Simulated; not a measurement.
# BF− (quartet): inputs that go wrong

2 inputs are run for BF− (quartet) as typed; the log has to tell whether the result can be used and what must change.

Computed with an electronic-structure code, Gaussian basis. Level: the settings change from run to run.

12 further runs of the same task are left out: 3 for a known fault of the program, 1 that didn't finish, 8 set aside as unsound or not needed.

## 1. The geometry

The geometry is a PBE0/def2-TZVPD stationary point (not a proven minimum).

2 atoms, charge -1, spin multiplicity 4.

Atoms are counted from 1 here; the program's logs count them from 0.

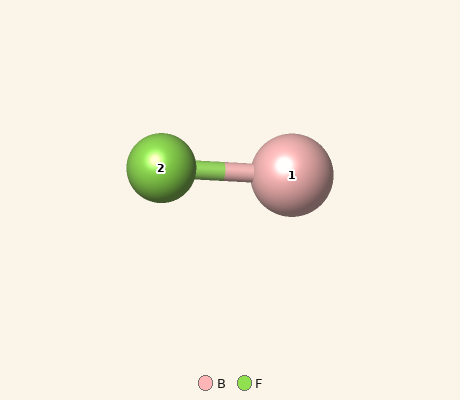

The geometry (boron pink, fluorine green); atoms are numbered from 1 in the order of the file.

## 2. Input 1

in.yaml

```yaml
crystal:
  periodic: [false, false, false]
  atoms:
    - {symbol: B, position_ang: [0.050000, 0.000000, 1.702700]}
    - {symbol: F, position_ang: [0.000000, 0.000000, 1.402700]}
basis:
  gaussian: {orbitals: 6-31G}
total_charge: -1
magnetization: {spin_polarized: false, initial_magnetization: 3}
correlation: {method: fic_mrcisd_q, electrons: all, active_space: {window: {electrons: 5, orbitals: 4}}}
```

On the command line:

```console
$ dft run in.yaml --threads 1 --pin off --events-out ev --progress --plain --max-ram 2393MiB
```

Log, cut to the lines that bear on the results:

```text
Functional definition: HF
  name "HF"
  cite "Fock, Z. Phys. 61, 126 (1930) doi:10.1007/BF01340294"
  parent pbe
[...]
205 factors; integrals over basis functions are off by at most 5.6e-5 eV
[...]
a density is far from that of the atoms, so the factors are made again for it
225 factors; integrals over basis functions are off by at most 8.8e-6 eV
[...]
mean field -2856.65555726 eV, -104.9801554187 hartree, gradient 5.4e-7 eV, S^2 3.750000; 1 other end points of the search recorded, 0 dependent functions left out
reference -2856.65555726 eV, -104.9801554187 hartree; 9, 6 occupied and 9, 12 virtual orbitals, 225 factors
state -2856.65555726 eV, -104.9801554187 hartree
contracted CI cycle   1: correlation 0.00000000 eV, 0.0000000000 hartree, residual 2.40e1 eV
contracted CI cycle   2: correlation -2.24406384 eV, -0.0824678249 hartree, residual 2.97e0 eV
contracted CI cycle   3: correlation -2.30819771 eV, -0.0848247012 hartree, residual 6.72e-1 eV
contracted CI cycle   4: correlation -2.31142934 eV, -0.0849434617 hartree, residual 1.44e-1 eV
contracted CI cycle   5: correlation -2.31156463 eV, -0.0849484332 hartree, residual 3.85e-2 eV
contracted CI cycle   6: correlation -2.31157290 eV, -0.0849487373 hartree, residual 7.96e-3 eV
contracted CI cycle   7: correlation -2.31157328 eV, -0.0849487512 hartree, residual 1.78e-3 eV
state -2856.65555726 eV, -104.9801554187 hartree; corrected -2859.01627516 eV, -105.0669102014 hartree
WARN: 1 active orbitals are nearly empty or full. The corrections depend on them more than the energy does, and are more stable in an active space without them
Total energy: -2859.01627516 eV, -105.0669102014 hartree
```

Wall time 0.54 s (1 thread of Arm Neoverse V2, shared host).

Diagnosis: The run converged, which proves nothing about the input. One atom lies on top of another. The shortest distance is 0.30 Å, against 1.40 Å in the geometry of step 1. Its energy belongs to another geometry. Cure: restore its position.

## 3. Input 2

in.yaml

```yaml
crystal:
  periodic: [false, false, false]
  atoms:
    - {symbol: B, position_ang: [0.000000, 0.000000, 0.000000]}
    - {symbol: F, position_ang: [0.000000, 0.000000, 1.402700]}
basis:
  gaussian: {orbitals: aug-cc-pVDZ}
total_charge: -1
magnetization: {spin_polarized: false, initial_magnetization: 3}
correlation: {method: sc_nevpt2, electrons: outside_noble_gas, active_space: {window: {electrons: 5, orbitals: 5}, states: [{multiplicity: 4, weights: [1, 1]}], root: 5}}
scf: {lower_state_search: full}
```

Same command.

Log:

```text
Error: the active space averages no state 5, counted from zero
```

Run time: 0.03 s. Hardware: 1 thread of Arm Neoverse V2, shared host.

Diagnosis: The run was refused. The root asked for lies beyond the states averaged. Fix: average more states or name a lower root.

## 4. Summary

```csv
input,level,ended,cause,time
1,"MRCISD+Q(5,4)/6-31G",converged,one atom lies on top of another,0.54 s
2,"NEVPT2(5,5)/aug-cc-pVDZ",refused,the root asked for lies beyond the states averaged,0.03 s
```

1 converged, 1 refused. The input that converges on a wrong geometry or spin is the dangerous one: no error points at it, so geometry and ⟨S²⟩ have to be checked.
